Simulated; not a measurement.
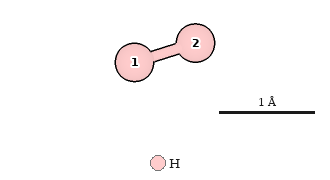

The structure as given in the input (ball-and-stick view, seen at a tilt; atoms are numbered from 1 in the order of the input). Bond lengths as drawn: H–H 0.75 Å.

## H₂: geometry relaxation

H₂, computed with RKS PBE0-D4/def2-TZVP.

Figures and captions count atoms from 1; the log counts them from 0 in places.

Input file:
```yaml
crystal:
  periodic: [false, false, false]
  atoms:
    - {symbol: H, position_ang: [2.125748, -0.237394, 2.637475]}
    - {symbol: H, position_ang: [1.865118, 0.426811, 2.417595]}
basis:
  gaussian: {orbitals: def2-TZVP}
hamiltonian: {xc: pbe0, dispersion: d4}
relax: {f_tol: 0.005, max_steps: 200}
```

Command:
```bash
dft run in.yaml --threads 4 --pin off --events-out ev --progress --plain --max-ram 9574MiB
```

The program's output:
```
Functional definition: PBE0
  name "PBE0"
  cite "Adamo & Barone, J. Chem. Phys. 110, 6158 (1999) doi:10.1063/1.478522"
  cite "Perdew, Burke & Ernzerhof, Phys. Rev. Lett. 77, 3865 (1996) doi:10.1103/PhysRevLett.77.3865"
  parent pbe
  parameter a = 0.25
  parameter kappa = 0.804
  parameter beta = 0.06672455060314922
  exchange = (1 - a)*pbe_x(kappa = kappa, mu = beta*pi^2/3) + a*exact_x
  correlation = pbe_c(beta = beta)
88 factors; their error is unknown
mean field evaluation 1: about -31.7044 eV, gradient 5.1e0 eV
mean field evaluation 2: about -31.7888 eV, gradient 7.4e-1 eV
mean field evaluation 4: about -31.7886 eV, gradient 6.0e-2 eV
mean field evaluation 8: about -31.7886 eV, gradient 1.7e-5 eV
mean field -31.78864800 eV, -1.1682112668 hartree, gradient 1.7e-5 eV, S^2 0.000000; 0 other end points of the search recorded, 0 dependent functions left out
the calculation of the forces begins
reference -31.78866386 eV, -1.1682118498 hartree; 1, 1 occupied and 11, 11 virtual orbitals, 88 factors
relax step   1: F+E_penalty+E_count = -31.79025470 eV  Δ(F+E_penalty+E_count) = +0.000e0 eV  max|allowed force component| = 1.619e-2 eV/Å  Δτ_max = 0.0000 Å  (15 SCF iters, accepted)
these checks for a lower state are left out or cut short: starts, cluster_reference, orbital_swaps, neighbouring_geometries, increment
88 factors; their error is unknown
mean field -31.78865275 eV, -1.1682114415 hartree, gradient 2.1e-5 eV, S^2 0.000000; 0 other end points of the search recorded, 0 dependent functions left out
the calculation of the forces begins
reference -31.78866861 eV, -1.1682120244 hartree; 1, 1 occupied and 11, 11 virtual orbitals, 88 factors
relax step   2: F+E_penalty+E_count = -31.79025930 eV  Δ(F+E_penalty+E_count) = -4.590e-6 eV  max|allowed force component| = 4.152e-4 eV/Å  Δτ_max = 0.0002 Å  (11 SCF iters, accepted)
88 factors; their error is unknown
mean field evaluation 16: about -31.7887 eV, gradient 2.1e-5 eV
mean field -31.78865275 eV, -1.1682114415 hartree, gradient 2.1e-5 eV, S^2 0.000000; 1 other end points of the search recorded, 0 dependent functions left out
the calculation of the forces begins
reference -31.78866861 eV, -1.1682120244 hartree; 1, 1 occupied and 11, 11 virtual orbitals, 88 factors
Total energy: -31.79027516 eV, -1.1682710638 hartree
Atom 0 at     2.125662    -0.237175     2.637403 Å, force    -0.000163     0.000415    -0.000137 eV/Å
Atom 1 at     1.865204     0.426592     2.417667 Å, force     0.000163    -0.000415     0.000137 eV/Å
Dipole moment:     0.000000    -0.000000     0.000000 e Å
```

Trajectory as extended XYZ (Å, eV, eV/Å), 2 frames, from step=1 to step=2:
```
2
Properties=species:S:1:pos:R:3:forces:R:3 step=1 energy=-31.79025
H     2.1257   -0.2374    2.6375   -0.0064   0.0162  -0.0054
H     1.8651    0.4268    2.4176    0.0064  -0.0162   0.0054
2
Properties=species:S:1:pos:R:3:forces:R:3 step=2 energy=-31.79026
H     2.1257   -0.2372    2.6374   -0.0002   0.0004  -0.0001
H     1.8652    0.4266    2.4177    0.0002  -0.0004   0.0001
```

Key numbers:

| quantity | value |
| --- | --- |
| outcome | converged |
| total energy | −31.7903 eV |
| mean-field energy | −31.7887 eV |
| dispersion energy | −0.0016 eV |
| SCF solution under orbital rotations | stable |
| largest force (length of the vector) at the end | under 0.001 eV/Å |
| dipole moment | 0.00 D |
| hardware | 4 threads of Arm Neoverse V1, 23 GiB of memory available, shared host |
| peak memory | 0.5 GiB |
